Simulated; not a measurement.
Mo4Si2 (charge +1): single-point calculation

- system: Mo4Si2, charge +1, multiplicity 2
- method: UHF-MP2, frozen core/def2-TZVP

The geometry comes from this level: PBE-D4/def2-SVP.

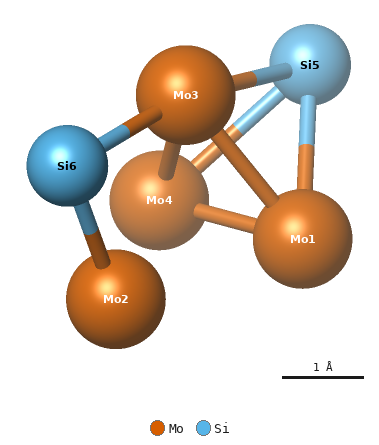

**Figure 1.** The input geometry (ball-and-stick view, seen at a tilt; atoms are numbered from 1 in the order of the input). Sticks mark near contacts. Bond lengths as drawn: Mo–Mo 2.24 to 2.43 Å and Mo–Si 2.30 to 2.59 Å.

## The input
```yaml
crystal:
  periodic: [false, false, false]
  atoms:
    - {symbol: Mo, position_ang: [1.192997, -0.890948, 0.637301]}
    - {symbol: Mo, position_ang: [-0.761699, -1.404906, -1.068340]}
    - {symbol: Mo, position_ang: [-0.632688, 0.704419, 0.611030]}
    - {symbol: Mo, position_ang: [1.068450, 0.509862, -1.107061]}
    - {symbol: Si, position_ang: [1.777447, 1.524696, 1.092771]}
    - {symbol: Si, position_ang: [-2.644507, -0.443124, -0.165700]}
basis:
  gaussian: {orbitals: def2-TZVP, initial_orbitals: start.molden}
total_charge: 1
magnetization: {spin_polarized: true, initial_magnetization: 1}
correlation: {method: mp2}
scf: {omitted_lower_state_checks: [starts]}
output: {orbitals: {seedname: orbitals}}
```

Hardware: 4 threads of Intel Xeon @ 2.50GHz, 15 GiB of memory available, shared host.

Launch command:
```bash
dft run in.yaml --threads 4 --pin off --events-out ev --progress --plain --max-ram 4787MiB
```

## Output
```
Functional definition: HF
  name "HF"
  cite "Fock, Z. Phys. 61, 126 (1930) doi:10.1007/BF01340294"
  parent pbe
  exchange = exact_x
  correlation = 0
these checks for a lower state are left out or cut short: starts
1856 factors; integrals over basis functions are off by at most 4.2e-4 eV
mean field evaluation 1: about -23056.6592 eV, gradient 2.0e1 eV
mean field evaluation 2: about -23058.8127 eV, gradient 3.4e0 eV
mean field evaluation 4: about -23060.5832 eV, gradient 1.6e0 eV
mean field evaluation 8: about -23062.6317 eV, gradient 1.0e0 eV
mean field evaluation 16: about -23063.9591 eV, gradient 6.5e-2 eV
mean field -23063.95936600 eV, -847.5848733872 hartree, gradient 2.6e-6 eV, S^2 8.396016; 0 other end points of the search recorded, 0 dependent functions left out
10 core orbitals not correlated: weight in the atoms' cores, before any rotation towards them, 1.000 or more for the frozen orbitals, at most 0.000 for the correlated occupied ones
reference -23063.95936600 eV, -847.5848733872 hartree; 32, 31 occupied and 192, 193 virtual orbitals, 1856 factors
second order -47.59581144 eV of doubles, -0.00000000 eV of singles
Total energy: -23111.55517743 eV, -849.3339871959 hartree
Checks for a lower state left out: starts
```

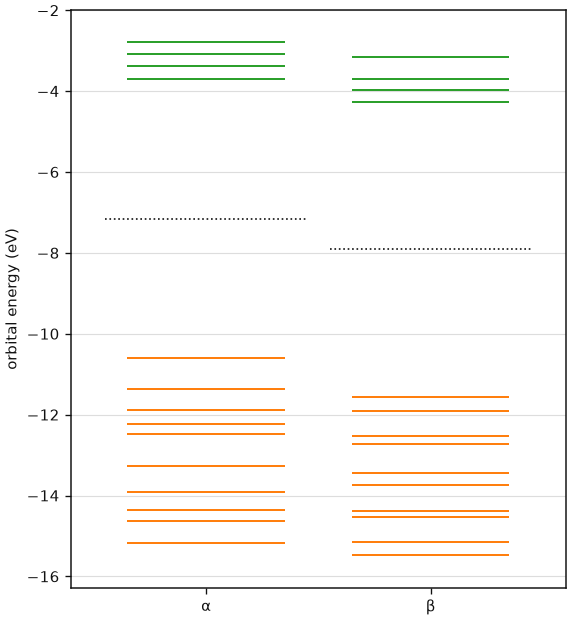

**Figure 2.** Orbital energies near the frontier for α and β spins; the dotted line parts filled from empty levels, and levels within 0.02 eV of each other stand side by side. α: highest filled −10.61 eV, lowest empty −3.70 eV, 6.91 eV apart; β: highest filled −11.56 eV, lowest empty −4.26 eV, 7.30 eV apart.

## Key numbers

- outcome: converged
- total energy: −23111.5552 eV
- mean-field energy: −23063.9594 eV
- ⟨S²⟩: 8.396
- SCF solution under orbital rotations: stable
- HOMO (either spin): −10.61 eV
- LUMO (either spin): −4.26 eV
- wall time: 21 s (CPU time 79 s)
- peak memory: 1.1 GiB

## Notes

⟨S²⟩ is 8.40 against 0.75 for a pure state: the solution is spin-contaminated.
